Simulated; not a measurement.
# Relaxation around Sb on the O site in Ca₄Sb₂O

Sb on the O site in Ca₄Sb₂O, a crystal with space group I4/mmm: charge state −1, in a supercell of 42 atoms. The atoms were relaxed with PBEsol.

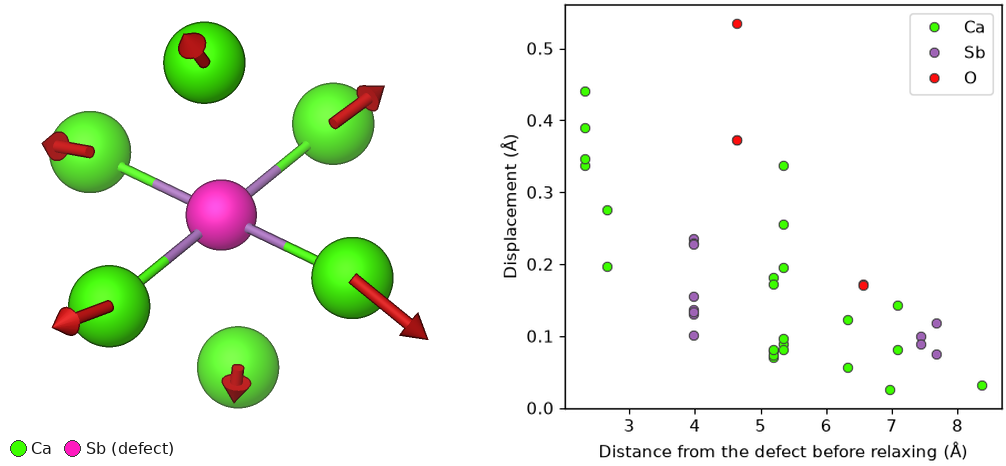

Left: the surroundings of the defect before relaxing, with arrows 3 times as long as the displacements. Right: how far each other atom moves.

The nearest neighbours of the Sb atom are four Ca. Their distance from it grows from 2.32 to 2.67 Å on average. The largest displacement of another atom is 0.54 Å; beyond 4.4 Å, half the shortest distance between a defect and its periodic image, no atom moves by more than 0.54 Å.

Run time: 66 s on 4 threads of Arm Neoverse V2, shared host (relaxation of atoms, PBEsol, Ca24Sb13O5, 42 atoms, charge -1, k-mesh 1×1×1, cutoff 420 eV).
